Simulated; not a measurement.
# Band structure of AlClO

A single layer of AlClO with a rectangular cell, 2.1 Å from its lowest to its highest nuclei; a = 3.164 Å and b = 3.556 Å in the plane. These bands were taken from a PBE calculation by the program (a plane-wave cutoff of 420 eV and 7 × 6 × 1 k-points). Dots are the computed points. Zero is the top of the valence band.

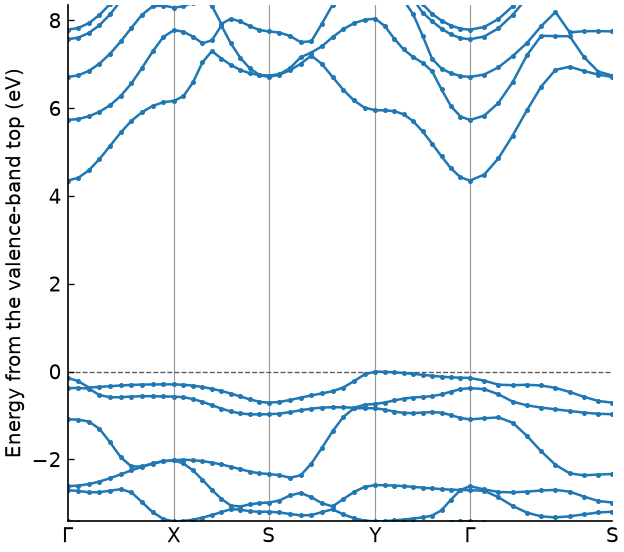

On the lines shown, the highest filled state is at Y, the lowest empty one at Γ. The gap between them is 4.35 eV and indirect; the smallest vertical gap is 4.49 eV, at Γ. PBE as a rule gives too small a gap, so the measured one is probably larger.

| point | highest filled (eV) | lowest empty (eV) | difference (eV) |
| --- | --- | --- | --- |
| Γ | −0.14 | 4.35 | 4.49 |
| X | −0.29 | 6.17 | 6.46 |
| S | −0.71 | 6.71 | 7.42 |
| Y | 0.00 | 5.96 | 5.96 |

Cost of the run (SCF and bands, PBE, AlClO, 3 atoms, k-mesh 7×6×1, cutoff 420 eV): 5.2 s of wall time on 4 threads of Arm Neoverse V1, shared host.
